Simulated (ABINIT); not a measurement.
**AlAs (F-43m): G0W0 in ABINIT against the bands in the screening**

How does the gap of AlAs (F-43m) converge in the bands in the screening?

Calculated with ABINIT 10.8.3; LDA and many-body steps on it, plane waves.

## 1. Set-up

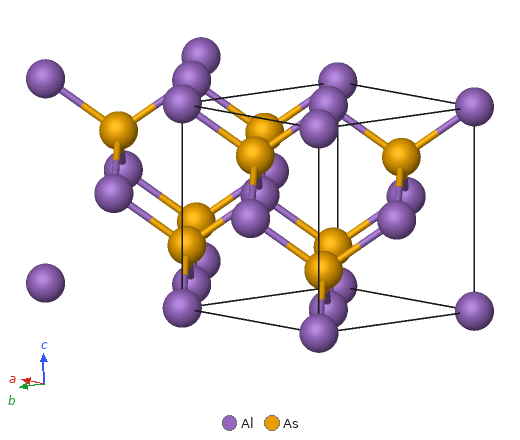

Start, viewed from a free direction; aluminium purple, arsenic orange. 2×1×1 cells are drawn. This picture shows the conventional cell, with its axes. Bonds to atoms that aren't drawn are left out. Some periodic images of atoms are drawn too.

Coordinates:

```cif
data_structure
_symmetry_space_group_name_H-M 'F-43m'
_symmetry_Int_Tables_number 216
_cell_length_a 5.6608
_cell_length_b 5.6608
_cell_length_c 5.6608
_cell_angle_alpha 90.000
_cell_angle_beta 90.000
_cell_angle_gamma 90.000
_cell_volume 181.40
loop_
_atom_site_label
_atom_site_type_symbol
_atom_site_symmetry_multiplicity
_atom_site_Wyckoff_symbol
_atom_site_fract_x
_atom_site_fract_y
_atom_site_fract_z
_atom_site_occupancy
Al1 Al 4 a 0.00000 0.00000 0.00000 1
As1 As 4 d 0.25000 0.25000 0.75000 1
```

The cell and positions come from the Crystallography Open Database and are kept as given unless a step says otherwise.

## 2. Screening, 4×4×4 mesh, 17 bands, screening to 106.1 eV

This step: ABINIT 10.8.3; RPA screening on LDA, plane waves, norm-conserving pseudopotentials.

The RPA dielectric matrix is built and inverted for each q.

The input, run.abi:

```
acell 3*1.0 Angstrom
rprim 
  0.000000000000 2.830400000000 2.830400000000
  2.830400000000 0.000000000000 2.830400000000
  2.830400000000 2.830400000000 -0.000000000000
ntypat 2
znucl 13 33
natom 2
typat 1 2
xred 
  0.000000000000 0.000000000000 0.000000000000
  0.250000000000 0.250000000000 0.250000000000
pp_dirpath "pseudos"
pseudos "Al.upf, As.upf"
ecut 34
ngkpt 4 4 4
nshiftk 1
shiftk 0 0 0
kptopt 1
chksymbreak 0
istwfk *1
occopt 1
irdwfk 1
optdriver 3
nband 17
ecuteps 3.9
inclvkb 2
awtr 1
symchi 1
indata_prefix "in"
outdata_prefix "out"
tmpdata_prefix "tmp"
```

On the command line:

```
> OMP_NUM_THREADS=1 mpirun -n 4 abinit run.abi > log
```

What it wrote:

```text
.Version 10.8.3 of ABINIT. v10.8.2 released Aug 2026.

 Symmetries : space group F-4 3 m (#216); Bravais cF (face-center cubic)
[... echo of the input left out ...]
== DATASET  1 ==================================================================
-   mpi_nproc: 4, omp_nthreads: 1 (-1 if OMP is not activated)

--- !DatasetInfo
iteration_state: {dtset: 1, }
dimensions: {natom: 2, nkpt: 8, mband: 17, nsppol: 1, nspinor: 1, nspden: 1, mpw: 2914, }
cutoff_energies: {ecut:  34.0, pawecutdg:  -1.0, }
electrons: {nelect:   1.80000000E+01, charge:   0.00000000E+00, occopt:   1.00000000E+00, tsmear:   1.00000000E-02, }

 SCREENING: Calculation of the susceptibility and dielectric matrices

 Based on a program developped by R.W. Godby, V. Olevano, G. Onida, and L. Reining.
 Incorporated in ABINIT by V. Olevano, G.-M. Rignanese, and M. Torrent.
.Using double precision arithmetic ; gwpc =  8

[... cell and pseudopotentials left out ...]
--------------------------------------------------------------------------------

 ==== K-mesh for the wavefunctions ====
 Number of points in the irreducible wedge :     8
[... list of points left out ...]
 Together with 24 symmetry operations and time-reversal symmetry
 yields    64 points in the full Brillouin Zone.

 ==== Q-mesh for the screening function ====
 Number of points in the irreducible wedge :     8
[... list of points left out ...]
 Together with 24 symmetry operations and time-reversal symmetry
 yields    64 points in the full Brillouin Zone.

 setmesh: FFT mesh size selected  =    27x   27x   27
          total number of points  =        19683

 vcoul_init : cutoff-mode = AUXILIARY_FUNCTION
 q-points for optical limit:   1
     1)      0.000010    0.000020    0.000030

- screening: taking advantage of time-reversal symmetry
- Maximum band index for partially occupied states nbvw = 9
- Remaining bands to be divided among processors   nbcw = 8
- Number of bands treated by each node ~2

 Number of electrons calculated from density =   18.0000; Expected =   18.0000
 average of density, n =  0.058817
 r_s =    1.5952
 omega_plasma =   23.3941 [eV]

 calculating chi0 at frequencies [eV] :
  1    0.000000E+00    0.000000E+00
  2    0.000000E+00    2.339413E+01

--------------------------------------------------------------------------------
  q-point number  1        q = ( 0.000000, 0.000000, 0.000000) [r.l.u.]
--------------------------------------------------------------------------------
[... chi0 elements left out ...]
 For q-point:  0.000010 0.000020 0.000030
  dielectric constant =  15.6383
  dielectric constant without local fields =  17.6229

  Average fulfillment of the sum rule on Im[epsilon] for q-point    1 :     12.14  [%]
[... wings left out ...]
  q-point number  2        q = ( 0.250000, 0.000000, 0.000000) [r.l.u.]
--------------------------------------------------------------------------------
[... chi0 elements left out ...]
  Average fulfillment of the sum rule on Im[epsilon] for q-point    2 :     35.15  [%]

 [... 6 further q-points ...]
```

Run time: 3.6 s. Hardware: 4 MPI ranks of Arm Neoverse V1, shared host; peak memory 0.41 GiB; 14 s of CPU time.

Numbers from this step:

* ε∞ with local fields, on this mesh, along the program's q direction: 15.64
* the same without local fields: 17.62
* plasma frequency: 23.39 eV
* plane waves in the screening matrix: 113

Local fields lower ε∞ by 11 %. On a Γ-centred mesh this coarse the value itself is usually too large, while a short band sum pulls it down.

## 3. 17 bands

The self-energy is evaluated for the states that the input lists, and the levels follow from it, in one-shot runs by the linearised quasiparticle equation.

This step: G0W0 on LDA, plane waves, norm-conserving pseudopotentials.

Changes to run.abi since step 2:

```diff
@@ -23,8 +23,17 @@
 irdwfk 1
-optdriver 3
-nband 17
+optdriver 4
+nband 27
+gwcalctyp 0
+ecutsigx 34
+symsigma 1
+nkptgw 2
+kptgw 
+  0.0000000000 0.0000000000 0.0000000000
+  0.5000000000 0.5000000000 0.0000000000
+bdgw 
+  7 13
+  8 11
 ecuteps 3.9
-inclvkb 2
-awtr 1
-symchi 1
+irdscr 1
+ppmodel 1
 indata_prefix "in"
```

What it wrote:

```text
.Version 10.8.3 of ABINIT. v10.8.2 released Aug 2026.

 Symmetries : space group F-4 3 m (#216); Bravais cF (face-center cubic)
[... echo of the input left out ...]
== DATASET  1 ==================================================================
-   mpi_nproc: 4, omp_nthreads: 1 (-1 if OMP is not activated)

--- !DatasetInfo
iteration_state: {dtset: 1, }
dimensions: {natom: 2, nkpt: 8, mband: 27, nsppol: 1, nspinor: 1, nspden: 1, mpw: 2914, }
cutoff_energies: {ecut:  34.0, pawecutdg:  -1.0, }
electrons: {nelect:   1.80000000E+01, charge:   0.00000000E+00, occopt:   1.00000000E+00, tsmear:   1.00000000E-02, }

 SIGMA: Calculation of the GW corrections

 Based on a program developped by R.W. Godby, V. Olevano, G. Onida, and L. Reining.
 Incorporated in ABINIT by V. Olevano, G.-M. Rignanese, and M. Torrent.
.Using double precision arithmetic ; gwpc =  8

[... cell and pseudopotentials left out ...]
--------------------------------------------------------------------------------

 ==== K-mesh for the wavefunctions ====
 Number of points in the irreducible wedge :     8
[... list of points left out ...]
 Together with 24 symmetry operations and time-reversal symmetry
 yields    64 points in the full Brillouin Zone.

 ==== Q-mesh for screening function ====
 Number of points in the irreducible wedge :     8
[... list of points left out ...]
 Together with 24 symmetry operations and time-reversal symmetry
 yields    64 points in the full Brillouin Zone.

 vcoul_init : cutoff-mode = AUXILIARY_FUNCTION
 q-points for optical limit:   1
     1)      0.000010    0.000020    0.000030
 setmesh: FFT mesh size selected  =    40x   40x   40
          total number of points  =        64000

 Number of electrons calculated from density =   18.0000; Expected =   18.0000
 average of density, n =  0.058817
 r_s =    1.5952
 omega_plasma =   23.3941 [eV]

 === KS Band Gaps ===
  >>>> For spin  1
   Minimum direct gap =   1.8347 [eV], located at k-point      :   0.0000  0.0000  0.0000
   Fundamental gap    =   1.3509 [eV], Top of valence bands at :   0.0000  0.0000  0.0000
                                       Bottom of conduction at :   0.5000  0.5000  0.0000
 SIGMA fundamental parameters:
 PLASMON POLE MODEL  1
 number of plane-waves for SigmaX                 2891
 number of plane-waves for SigmaC and W            113
 number of plane-waves for wavefunctions          2891
 number of bands                                    27
 number of independent spin polarizations            1
 number of spinorial components                      1
 number of k-points in IBZ                           8
 number of q-points in IBZ                           8
 number of symmetry operations                      24
 number of k-points in BZ                           64
 number of q-points in BZ                           64
 number of frequencies for dSigma/dE                 9
 frequency step for dSigma/dE [eV]                0.25
 number of omega for Sigma on real axis              0
 max omega for Sigma on real axis  [eV]           0.00
 zcut for avoiding poles [eV]                     0.10

 EPSILON^-1 parameters (SCR file):
 dimension of the eps^-1 matrix on file            113
 dimension of the eps^-1 matrix used               113
 number of plane-waves for wavefunctions          2891
 number of bands                                    17
 number of q-points in IBZ                           8
 number of frequencies                               2
 number of real frequencies                          1
 number of imag frequencies                          1

 matrix elements of self-energy operator (all in [eV])

 Perturbative Calculation

--- !SelfEnergy_ee
iteration_state: {dtset: 1, }
kpoint     : [   0.000,    0.000,    0.000, ]
spin       : 1
KS_gap     :    1.835
QP_gap     :    2.970
Delta_QP_KS:    1.136
data: !SigmaeeData |
     Band     E0 <VxcDFT>   SigX SigC(E0)      Z dSigC/dE  Sig(E)    E-E0       E
        7   3.709 -12.770 -15.317   2.253   0.788  -0.270 -13.001  -0.231   3.478
        8   3.709 -12.770 -15.317   2.253   0.788  -0.270 -13.001  -0.231   3.478
        9   3.709 -12.770 -15.317   2.253   0.788  -0.270 -13.001  -0.231   3.478
       10   5.544 -11.842  -7.656  -3.047   0.794  -0.259 -10.937   0.905   6.448
       11   7.973  -9.499  -4.835  -3.518   0.788  -0.269  -8.596   0.903   8.875
       12   7.973  -9.499  -4.835  -3.518   0.788  -0.269  -8.596   0.903   8.875
       13   7.973  -9.499  -4.835  -3.518   0.788  -0.269  -8.596   0.903   8.875

--- !SelfEnergy_ee
iteration_state: {dtset: 1, }
kpoint     : [   0.500,    0.500,    0.000, ]
spin       : 1
KS_gap     :    3.523
QP_gap     :    4.582
Delta_QP_KS:    1.059
data: !SigmaeeData |
     Band     E0 <VxcDFT>   SigX SigC(E0)      Z dSigC/dE  Sig(E)    E-E0       E
        8   1.536 -11.442 -14.619   2.720   0.770  -0.298 -11.794  -0.352   1.184
        9   1.536 -11.442 -14.619   2.720   0.770  -0.298 -11.794  -0.352   1.184
       10   5.060  -8.534  -4.576  -3.078   0.803  -0.245  -7.827   0.707   5.766
       11   5.922  -9.156  -5.076  -3.031   0.801  -0.248  -8.315   0.841   6.763

== END DATASET(S) ==============================================================
================================================================================

 -outvars: echo values of variables after computation  --------
           etotal      0.0000000000E+00
            nband          27
             nkpt           8
          spgroup         216
 [... the other variables as echoed above ...]

 Calculation completed.
```

Run time: 3.4 s. Hardware: 4 MPI ranks; peak memory 0.49 GiB; 13 s of CPU time.

Numbers from this step:

* G0W0 gap on the points computed: 2.288 eV
* starting gap on the mesh: 1.351 eV
* k of the valence top: 0, 0, 0
* k of the conduction bottom: 0.5, 0.5, 0
* Z at the valence top: 0.788
* Z at the conduction bottom: 0.803
* least direct G0W0 gap on the computed points: 2.97 eV

The gap on the mesh goes from 1.35 eV to 2.29 eV, a correction of +0.94 eV.

## 4. Screening, 4×4×4 mesh, 27 bands, screening to 106.1 eV

This step: RPA screening on LDA, plane waves, norm-conserving pseudopotentials.

Changes to run.abi since step 3:

```diff
@@ -23,17 +23,8 @@
 irdwfk 1
-optdriver 4
+optdriver 3
 nband 27
-gwcalctyp 0
-ecutsigx 34
-symsigma 1
-nkptgw 2
-kptgw 
-  0.0000000000 0.0000000000 0.0000000000
-  0.5000000000 0.5000000000 0.0000000000
-bdgw 
-  7 13
-  8 11
 ecuteps 3.9
-irdscr 1
-ppmodel 1
+inclvkb 2
+awtr 1
+symchi 1
 indata_prefix "in"
```

What it wrote:

```text
.Version 10.8.3 of ABINIT. v10.8.2 released Aug 2026.

 Symmetries : space group F-4 3 m (#216); Bravais cF (face-center cubic)
[... echo of the input left out ...]
== DATASET  1 ==================================================================
-   mpi_nproc: 4, omp_nthreads: 1 (-1 if OMP is not activated)

--- !DatasetInfo
iteration_state: {dtset: 1, }
dimensions: {natom: 2, nkpt: 8, mband: 27, nsppol: 1, nspinor: 1, nspden: 1, mpw: 2914, }
cutoff_energies: {ecut:  34.0, pawecutdg:  -1.0, }
electrons: {nelect:   1.80000000E+01, charge:   0.00000000E+00, occopt:   1.00000000E+00, tsmear:   1.00000000E-02, }

 SCREENING: Calculation of the susceptibility and dielectric matrices

 Based on a program developped by R.W. Godby, V. Olevano, G. Onida, and L. Reining.
 Incorporated in ABINIT by V. Olevano, G.-M. Rignanese, and M. Torrent.
.Using double precision arithmetic ; gwpc =  8

[... cell and pseudopotentials left out ...]
--------------------------------------------------------------------------------

 ==== K-mesh for the wavefunctions ====
 Number of points in the irreducible wedge :     8
[... list of points left out ...]
 Together with 24 symmetry operations and time-reversal symmetry
 yields    64 points in the full Brillouin Zone.

 ==== Q-mesh for the screening function ====
 Number of points in the irreducible wedge :     8
[... list of points left out ...]
 Together with 24 symmetry operations and time-reversal symmetry
 yields    64 points in the full Brillouin Zone.

 setmesh: FFT mesh size selected  =    27x   27x   27
          total number of points  =        19683

 vcoul_init : cutoff-mode = AUXILIARY_FUNCTION
 q-points for optical limit:   1
     1)      0.000010    0.000020    0.000030

- screening: taking advantage of time-reversal symmetry
- Maximum band index for partially occupied states nbvw = 9
- Remaining bands to be divided among processors   nbcw = 18
- Number of bands treated by each node ~4

 Number of electrons calculated from density =   18.0000; Expected =   18.0000
 average of density, n =  0.058817
 r_s =    1.5952
 omega_plasma =   23.3941 [eV]

 calculating chi0 at frequencies [eV] :
  1    0.000000E+00    0.000000E+00
  2    0.000000E+00    2.339413E+01

--------------------------------------------------------------------------------
  q-point number  1        q = ( 0.000000, 0.000000, 0.000000) [r.l.u.]
--------------------------------------------------------------------------------
[... chi0 elements left out ...]
 For q-point:  0.000010 0.000020 0.000030
  dielectric constant =  15.7235
  dielectric constant without local fields =  17.6666

  Average fulfillment of the sum rule on Im[epsilon] for q-point    1 :     26.78  [%]
[... wings left out ...]
  q-point number  2        q = ( 0.250000, 0.000000, 0.000000) [r.l.u.]
--------------------------------------------------------------------------------
[... chi0 elements left out ...]
  Average fulfillment of the sum rule on Im[epsilon] for q-point    2 :     42.76  [%]

 [... 6 further q-points ...]
```

Run time: 5.3 s. Hardware: 4 MPI ranks; peak memory 0.43 GiB; 21 s of CPU time.

Numbers from this step:

```
ε∞ with local fields, on this mesh, along the program's q direction : 15.72
the same without local fields                                       : 17.67
plasma frequency                                                    : 23.39 eV
plane waves in the screening matrix                                 : 113
```

## 5. 27 bands

This step: G0W0 on LDA, plane waves, norm-conserving pseudopotentials.

Changes to run.abi since step 4:

```diff
@@ -23,8 +23,17 @@
 irdwfk 1
-optdriver 3
+optdriver 4
 nband 27
+gwcalctyp 0
+ecutsigx 34
+symsigma 1
+nkptgw 2
+kptgw 
+  0.0000000000 0.0000000000 0.0000000000
+  0.5000000000 0.5000000000 0.0000000000
+bdgw 
+  7 13
+  8 11
 ecuteps 3.9
-inclvkb 2
-awtr 1
-symchi 1
+irdscr 1
+ppmodel 1
 indata_prefix "in"
```

What it wrote:

```text
.Version 10.8.3 of ABINIT. v10.8.2 released Aug 2026.

 Symmetries : space group F-4 3 m (#216); Bravais cF (face-center cubic)
[... echo of the input left out ...]
== DATASET  1 ==================================================================
-   mpi_nproc: 4, omp_nthreads: 1 (-1 if OMP is not activated)

--- !DatasetInfo
iteration_state: {dtset: 1, }
dimensions: {natom: 2, nkpt: 8, mband: 27, nsppol: 1, nspinor: 1, nspden: 1, mpw: 2914, }
cutoff_energies: {ecut:  34.0, pawecutdg:  -1.0, }
electrons: {nelect:   1.80000000E+01, charge:   0.00000000E+00, occopt:   1.00000000E+00, tsmear:   1.00000000E-02, }

 SIGMA: Calculation of the GW corrections

 Based on a program developped by R.W. Godby, V. Olevano, G. Onida, and L. Reining.
 Incorporated in ABINIT by V. Olevano, G.-M. Rignanese, and M. Torrent.
.Using double precision arithmetic ; gwpc =  8

[... cell and pseudopotentials left out ...]
--------------------------------------------------------------------------------

 ==== K-mesh for the wavefunctions ====
 Number of points in the irreducible wedge :     8
[... list of points left out ...]
 Together with 24 symmetry operations and time-reversal symmetry
 yields    64 points in the full Brillouin Zone.

 ==== Q-mesh for screening function ====
 Number of points in the irreducible wedge :     8
[... list of points left out ...]
 Together with 24 symmetry operations and time-reversal symmetry
 yields    64 points in the full Brillouin Zone.

 vcoul_init : cutoff-mode = AUXILIARY_FUNCTION
 q-points for optical limit:   1
     1)      0.000010    0.000020    0.000030
 setmesh: FFT mesh size selected  =    40x   40x   40
          total number of points  =        64000

 Number of electrons calculated from density =   18.0000; Expected =   18.0000
[...]
number of omega for Sigma on real axis              0
 max omega for Sigma on real axis  [eV]           0.00
 zcut for avoiding poles [eV]                     0.10

 EPSILON^-1 parameters (SCR file):
 dimension of the eps^-1 matrix on file            113
 dimension of the eps^-1 matrix used               113
 number of plane-waves for wavefunctions          2891
 number of bands                                    27
 number of q-points in IBZ                           8
 number of frequencies                               2
 number of real frequencies                          1
 number of imag frequencies                          1

 matrix elements of self-energy operator (all in [eV])

 Perturbative Calculation

--- !SelfEnergy_ee
iteration_state: {dtset: 1, }
kpoint     : [   0.000,    0.000,    0.000, ]
spin       : 1
KS_gap     :    1.835
QP_gap     :    2.868
Delta_QP_KS:    1.034
data: !SigmaeeData |
     Band     E0 <VxcDFT>   SigX SigC(E0)      Z dSigC/dE  Sig(E)    E-E0       E
        7   3.709 -12.770 -15.317   2.225   0.787  -0.270 -13.023  -0.253   3.456
        8   3.709 -12.770 -15.317   2.225   0.787  -0.270 -13.023  -0.253   3.456
        9   3.709 -12.770 -15.317   2.225   0.787  -0.270 -13.023  -0.253   3.456
[...]
--- !SelfEnergy_ee
iteration_state: {dtset: 1, }
kpoint     : [   0.500,    0.500,    0.000, ]
spin       : 1
KS_gap     :    3.523
QP_gap     :    4.505
Delta_QP_KS:    0.981
data: !SigmaeeData |
     Band     E0 <VxcDFT>   SigX SigC(E0)      Z dSigC/dE  Sig(E)    E-E0       E
[...]
10   5.060  -8.534  -4.576  -3.248   0.803  -0.245  -7.963   0.570   5.630
       11   5.922  -9.156  -5.076  -3.195   0.801  -0.248  -8.446   0.710   6.632

== END DATASET(S) ==============================================================
================================================================================

 -outvars: echo values of variables after computation  --------
           etotal      0.0000000000E+00
            nband          27
             nkpt           8
          spgroup         216
 [... the other variables as echoed above ...]

 Calculation completed.
```

Run time: 3.4 s. Hardware: 4 MPI ranks; peak memory 0.49 GiB.

This step gave:

```yaml
g0w0_gap_on_the_points_computed: 2.174 eV
starting_gap_on_the_mesh: 1.351 eV
k_of_the_valence_top: 0, 0, 0
k_of_the_conduction_bottom: 0.5, 0.5, 0
z_at_the_valence_top: 0.787
z_at_the_conduction_bottom: 0.803
least_direct_g0w0_gap_on_the_computed_points: 2.868 eV
```

Against the run before, the gap moves by −0.114 eV.

(Continued in part 2 of 2.)

[Paths, hosts, dates, memory and timing lines, banners, echoed tables and standing remarks are left out of the program output.]

[Logs are printed without paths, hosts, clocks, repeated set-up lines and the standing remarks that a program may print on its own settings, such as how far it seeks lower states.]

[Runs of the session that timed out or met a known fault of the program may be left out.]

[Hosts, paths, dates, database ids (printed as entryN), source tags and the programs' standing remarks are cut or masked in the printed files.]

[G0W0 gaps are taken among the corrected bands and points alone; a level outside them can change the order at an edge.]

[Where the unnamed code stands beside ABINIT at settings called matched, ABINIT's density can come from a denser mesh and the files from another edition; pairs whose starting gaps differed by over 0.03 eV were left out, so agreement reads better than it is.]
